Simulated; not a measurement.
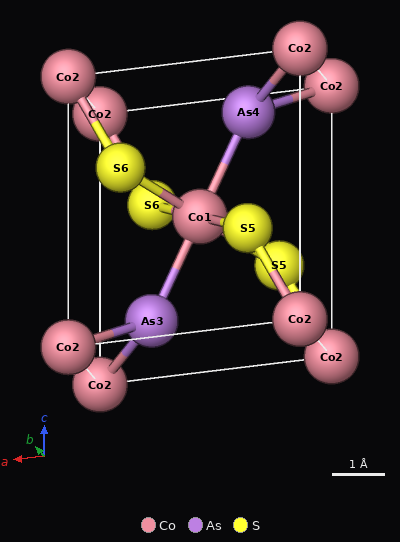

**Figure 1.** The structure as given in the input (ball-and-stick view of the cell of the calculation, seen at an oblique angle; atoms are numbered from 1 in the order of the input). An atom can appear more than once, as a periodic image. Near neighbours in the periodic cell (some may lie outside the picture): Co has 2 As at 2.27 Å and 4 S at 2.17 Å; Co has 4 As at 2.28 Å and 2 S at 2.14 Å; As has 1 As at 2.34 Å and 3 Co at 2.27 to 2.28 Å; S has 3 Co at 2.14 to 2.17 Å.

CoAsS: single-point calculation

The run: single-point calculation of CoAsS (P2/m, 6 atoms in the cell). Method and program: DFT LDA, scalar-relativistic, plane waves, PAW, no spin polarisation.

The structure derives from a Materials Project entry. Figures and captions count atoms from 1; the log counts them from 0 in places.

The input
```yaml
crystal:
  lattice:
    - [4.6262598555, 0.0, 0.0]
    - [0.0, 3.2642809898, 0.0]
    - [-0.4226595475, 0.0, 5.4164059801]
  atoms:
    - { symbol: Co, position: [0.5, 0.5, 0.5] }
    - { symbol: Co, position: [0.0, 0.0, 0.0] }
    - { symbol: As, position: [0.708778, 0.5, 0.136267] }
    - { symbol: As, position: [0.291222, 0.5, 0.863733] }
    - { symbol: S, position: [0.225533, 0.0, 0.359857] }
    - { symbol: S, position: [0.774467, 0.0, 0.640143] }
basis:
  ecutwfc: 420
  fft_grid_basis: typed
kpoints:
  mp_grid: { grid: [6, 8, 6] }
hamiltonian:
  xc: lda
  pseudopotentials: { kind: paw }
scf:
  occupations: { method: gaussian, width: 0.05 }
output:
  forces: true
  stress: true
  eigenvalues: true
  bader: true
  write_density: true
  volumetric_format: npy
  elf: true
```

Command:
```bash
dft run input.yaml --threads 2 --pin off --max-ram 4096MiB --backend cpu --events-out ev --progress --plain --runs-dir out
```

What the program printed
```
Engine: dft, aarch64-unknown-linux-gnu
Pseudopotentials: kind: paw
Pseudopotential: Co, paw, valence charge 17, recommended cutoff 420 eV (normal), Co.paw
Pseudopotential: As, paw, valence charge 15, recommended cutoff 420 eV (normal), As.paw
Pseudopotential: S, paw, valence charge 6, recommended cutoff 420 eV (normal), S.paw
Functional definition: SPW92
  exchange = slater_x
  correlation = pw_c
Crystal: 6 atoms, lattice volume = 81.795 Å³
Basis set: ecut = 420 eV, 1621 PW (Γ)
Bands: 46, of which v1, the nominal top of the filled ones, is band 38 counted from 1 (37 counted from 0)
Symmetry: 4 space group operations
Space group: P2/m (ITA 10), of the structure as read, at distance tolerance 4.3e-5 Å
k-points: 100 of 288
Non-local potential: Co, projectors of the file, l = 0: 3, l = 1: 2, l = 2: 3, l = 3: 1
Non-local potential: As, projectors of the file, l = 0: 2, l = 1: 2, l = 2: 3, l = 3: 1
Non-local potential: S, projectors of the file, l = 0: 2, l = 1: 2, l = 2: 2
PAW form: soft (Blöchl's): semilocal exchange-correlation on the pseudo side does not see the compensation charge
PAW frozen core: Co, regenerated for the run's functional, and the local potential with it (the file was generated under x = pbe(κ = 0.804, μ = 0.2195149727645171), c = pbe(β = 0.06672455060314922))
PAW frozen core: As, regenerated for the run's functional, and the local potential with it (the file was generated under x = pbe(κ = 0.804, μ = 0.2195149727645171), c = pbe(β = 0.06672455060314922))
PAW frozen core: S, regenerated for the run's functional, and the local potential with it (the file was generated under x = pbe(κ = 0.804, μ = 0.2195149727645171), c = pbe(β = 0.06672455060314922))
PAW one-centre angular grid: Co, 590 points (default); XC on 64 Gauss nodes
PAW one-centre angular grid: As, 590 points (default); XC on 64 Gauss nodes
PAW one-centre angular grid: S, 110 points (default); XC on 64 Gauss nodes
Initial density: superposition of atomic densities (neutral atoms: chi_scale 0, normalization atom), corrected by the library's trained network
Initial wavefunctions: pseudopotential atomic-orbital guess
Functional: x = slater, c = lda
SCF iter   1: F=—  HF=-21414.872685 eV  |F-HF|=—  |Δ(HF+E_count)|=         —  Δρ=1.40e-2  dr2=6.98e-2  ethr=1.77e-3  ⟨swp⟩=6.6  Hψ=17575  notcnv=0  defer=11
preconditioner: auto → Kerker (q_TF=auto, 2.695 Å⁻¹)  [metal: Δε(μ)=0.010 eV  Ē_g=8.671 eV  σ=0.050 eV  W_gap=0.11  n_scr=30 (ndim 8)  ℏωp=26.0 eV  f_vac=0.002  D(μ)=2.79/eV (n_scr^D=20)]
SCF iter   2: F=—  HF=-21414.854075 eV  |F-HF|=—  |Δ(HF+E_count)|=   1.86e-2  Δρ=6.03e-3  dr2=2.15e-2  ethr=9.18e-5  ⟨swp⟩=2.0  Hψ=5904  notcnv=0  defer=131
SCF iter   3: F=—  HF=-21414.849431 eV  |F-HF|=—  |Δ(HF+E_count)|=   4.64e-3  Δρ=1.29e-3  dr2=2.42e-3  ethr=2.82e-5  ⟨swp⟩=1.0  Hψ=4385  notcnv=0  defer=131
SCF iter   4: F=—  HF=-21414.849095 eV  |F-HF|=—  |Δ(HF+E_count)|=   3.36e-4  Δρ=3.33e-4  dr2=2.16e-4  ethr=3.19e-6  ⟨swp⟩=2.1  Hψ=8061  notcnv=0  defer=131
SCF iter   5: F=—  HF=-21414.849035 eV  |F-HF|=—  |Δ(HF+E_count)|=   6.00e-5  Δρ=1.41e-4  dr2=3.16e-5  ethr=2.84e-7  ⟨swp⟩=2.0  Hψ=6937  notcnv=0  defer=131
SCF iter   6: F=—  HF=-21414.849015 eV  |F-HF|=—  |Δ(HF+E_count)|=   2.04e-5  Δρ=6.85e-5  dr2=6.86e-6  ethr=4.16e-8  ⟨swp⟩=2.3  Hψ=7039  notcnv=0  defer=131
SCF iter   7: F=—  HF=-21414.849014 eV  |F-HF|=—  |Δ(HF+E_count)|=   9.94e-7  Δρ=2.54e-5  dr2=9.64e-7  ethr=9.03e-9  ⟨swp⟩=2.2  Hψ=6718  notcnv=0  defer=131
SCF iter   8: F=-21414.849014 eV  HF=-21414.849014 eV  |F-HF|=7.29e-8  |Δ(HF+E_count)|=   1.84e-7  Δρ=1.00e-5  dr2=7.72e-8  ethr=1.32e-10  ⟨swp⟩=7.8  Hψ=21078  notcnv=0
SCF 1 converged in 8 iterations: F = -21414.849014 eV  dr2 = 7.72e-8
  greatest PAW one-centre occupation: 1.001 electrons in one spin orbital (limit 2), on the Co atom at site 1 (counted from 0), in its partial waves of l = 1
```

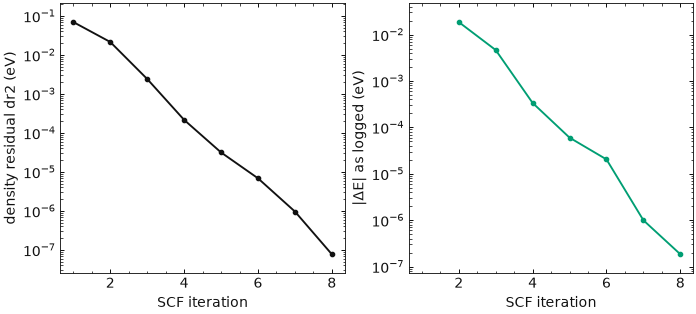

**Figure 2.** Convergence of the self-consistent field: density residual dr2 and size of the energy change against the SCF iteration. The residual falls at every step.

```
SCF converged after 8 iterations
Free energy (F): -21414.849014 eV
Harris-Foulkes:  -21414.849014 eV  (|F-HF|=7.29e-8)
Internal energy: -21414.845271 eV  (E = F + TS)
E sigma→0 (E₀):  -21414.847142 eV
Entropy (-TS):   -0.003743 eV (-0.624 meV/atom)
Fermi energy:    14.597092 eV
--- Per-component energies (eV) ---
  E_band       = -911.973798
  E_kinetic    = 1351.606465
  E_local      = -10737.588810  (includes V_loc(G=0)·N_el)
  E_nonlocal   = -351.109080
  E_hartree    = 5061.151665
  E_xc         = -675.158541
  E_vxc        = -756.344833  (∫ρ·V_xc dr)
  E_paw        = -7552.714455  (= ΣΔE_a)
  E_vpaw       = -540.853440  (= ΣTr[D̂ρ^β])
  E_aug_tail   = 0.000103  (compensation charges beyond the density's cutoff)
  E_ewald      = -8516.325975
  E_core_change = 5.293356  (= ΣΔE_core)
  E_smearing   = -0.003743  (= −TS)
  E_closure    = 0.000000  (closes the sum)
  Σ components = -21414.849014   (vs F -21414.849014, Δ=0.00e0)
--- Forces (eV/Å), atoms counted from 1 ---
  atom   1  Co     0.00000000     0.00000000     0.00000000
  atom   2  Co     0.00000000     0.00000000    -0.00000000
  atom   3  As     0.15322115     0.00000000     0.21820663
  atom   4  As    -0.15322115    -0.00000000    -0.21820663
  atom   5  S     -0.44009236     0.00000000     0.08582169
  atom   6  S      0.44009236    -0.00000000    -0.08582169
  max |Σ_I F_I| component: 0.00e0 eV/Å
--- Stress (GPa, compression-positive) ---
        6.445312      -0.000000       1.505285
       -0.000000       7.630215       0.000000
        1.505282       0.000000       7.450618
  P = ⅓ Tr σ = 7.1754 GPa (71.754 kbar)
--- Band table (eV; the first three rows and the last of 100) ---
  k-point 0: bands = ["-80.2190", "-80.0226", "-43.9734", "-43.9561", "-43.9269", "-43.8925", "-43.7532", "-43.5770", "-21.6011", "-21.5273", "-21.5100", "-21.4824", "-21.4795", "-21.4692", "-21.4687", "-21.4656", "-21.4498", "-21.4201", "-1.9026", "1.2755", "1.7511", "4.2276", "6.5091", "7.8377", "9.4613", "9.6375", "9.6752", "11.1169", "11.1820", "11.2651", "11.2916", "11.9653", "12.3112", "12.4102", "12.5284", "12.9744", "13.2390", "14.9962", "15.3974", "16.1320", "16.8869", "18.2047", "19.0498", "19.3344", "19.5950", "20.3833"]
  k-point 1: bands = ["-80.2190", "-80.0226", "-43.9734", "-43.9561", "-43.9269", "-43.8925", "-43.7532", "-43.5770", "-21.6010", "-21.5273", "-21.5101", "-21.4818", "-21.4794", "-21.4694", "-21.4688", "-21.4656", "-21.4497", "-21.4205", "-1.7915", "0.7641", "2.0220", "4.3308", "6.6461", "8.0219", "9.3142", "9.6847", "9.7856", "10.1809", "11.0467", "11.3744", "12.0375", "12.1296", "12.2439", "12.3677", "12.6986", "12.9381", "13.2565", "15.0584", "15.2047", "15.9276", "16.9154", "17.5071", "18.8336", "19.3097", "19.7814", "21.2454"]
  k-point 2: bands = ["-80.2190", "-80.0226", "-43.9734", "-43.9561", "-43.9269", "-43.8925", "-43.7532", "-43.5770", "-21.6008", "-21.5273", "-21.5105", "-21.4805", "-21.4793", "-21.4701", "-21.4689", "-21.4656", "-21.4495", "-21.4212", "-1.4825", "0.0272", "2.2188", "4.4974", "7.0027", "8.4274", "8.7387", "9.6766", "9.7042", "10.2530", "10.9100", "11.4928", "11.9212", "12.0922", "12.3596", "12.4982", "12.8490", "13.1061", "13.2596", "14.7389", "15.0491", "15.6894", "16.9701", "16.9810", "18.5052", "19.2784", "20.1699", "21.4322"]
  k-point 99: bands = ["-80.2185", "-80.0221", "-43.9841", "-43.9554", "-43.9261", "-43.8913", "-43.7523", "-43.5866", "-21.5967", "-21.5318", "-21.5111", "-21.4850", "-21.4706", "-21.4687", "-21.4666", "-21.4646", "-21.4430", "-21.4194", "0.7058", "0.8672", "2.2599", "4.2817", "6.9712", "7.0872", "7.1316", "7.3419", "10.3099", "10.4662", "10.5013", "11.3489", "11.6628", "12.0494", "12.2240", "12.6021", "12.8220", "13.2119", "13.2259", "13.7220", "14.4056", "16.1481", "16.2838", "16.4178", "17.7913", "18.4546", "20.6234", "21.2584"]
--- Bader charges: 6 sites ---
  site symbol  charge [e]  shift [e]
     0     Co      0.3209     0.0078
     1     Co      0.1051     0.0073
     2     As      0.1332     0.0037
     3     As      0.1332     0.0037
     4      S     -0.3462     0.0039
     5      S     -0.3463     0.0039
  estimated error of the sums over rays = 6.4e-4 e
```

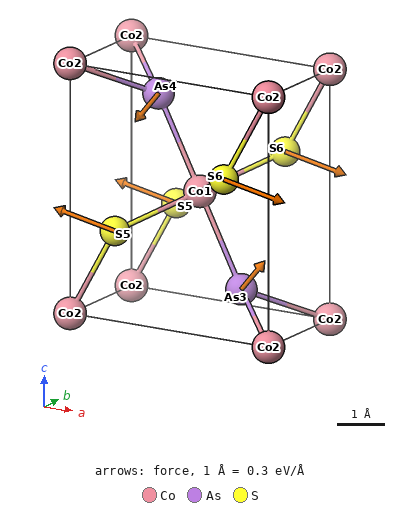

**Figure 3.** Forces on the atoms as orange arrows (ball-and-stick view of the cell of the calculation, seen slightly off an axis; atoms are numbered from 1 in the order of the input). The largest act on S5, S6 (0.45 eV/Å); As3, As4 (0.27 eV/Å). The geometry is not a stationary point of this energy.

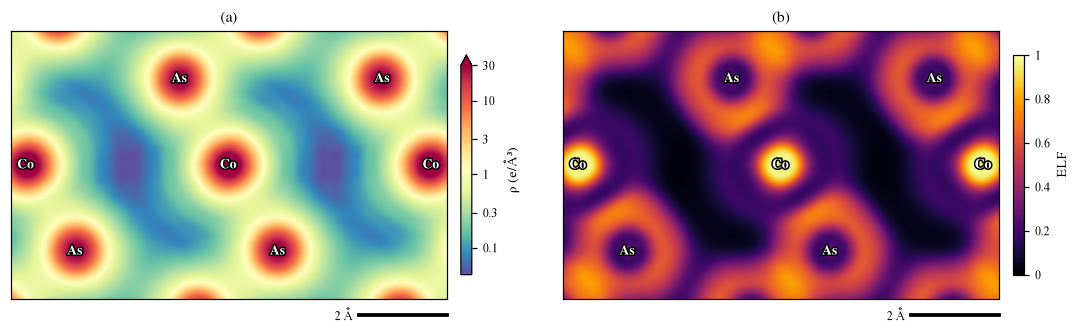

**Figure 4.** (a) valence charge density (pseudo); (b) ELF on the (010) plane of the conventional cell. The section cuts through Co and As sites. Co–As (2.27 Å): ρ is about 0.62 e/Å³ halfway; the ELF peaks at about 0.70 between the atoms. Away from the nuclei the density in this plane falls to 0.04 e/Å³ at its lowest. The strong features right at Co lie inside the PAW spheres (semicore, d or f shells) and say nothing about bonding. Core electrons are frozen (PAW), so the fields are smoothed inside the atomic spheres.

Summary

```json
{"quantity": "outcome", "value": "converged"}
{"quantity": "space group (tolerance 0.01 Å)", "value": "P2/m (10)"}
{"quantity": "electrons treated", "value": "76"}
{"quantity": "free energy", "value": "−21414.8490 eV"}
{"quantity": "Fermi energy", "value": "14.597 eV"}
{"quantity": "gap on the k-point mesh", "value": "none (metallic)"}
{"quantity": "pressure", "value": "7.18 GPa"}
{"quantity": "largest force (length of the vector)", "value": "0.448 eV/Å"}
{"quantity": "hardware", "value": "2 threads of Arm Neoverse N1, 98 GiB of memory available, shared host"}
{"quantity": "wall time", "value": "73 s (CPU time 2.4 min)"}
{"quantity": "peak memory", "value": "0.56 GiB"}
```

The run has no spin polarisation, so a magnetic state may lie lower. The cell is under a pressure of 7.2 GPa at this level, so it is not at its equilibrium volume.
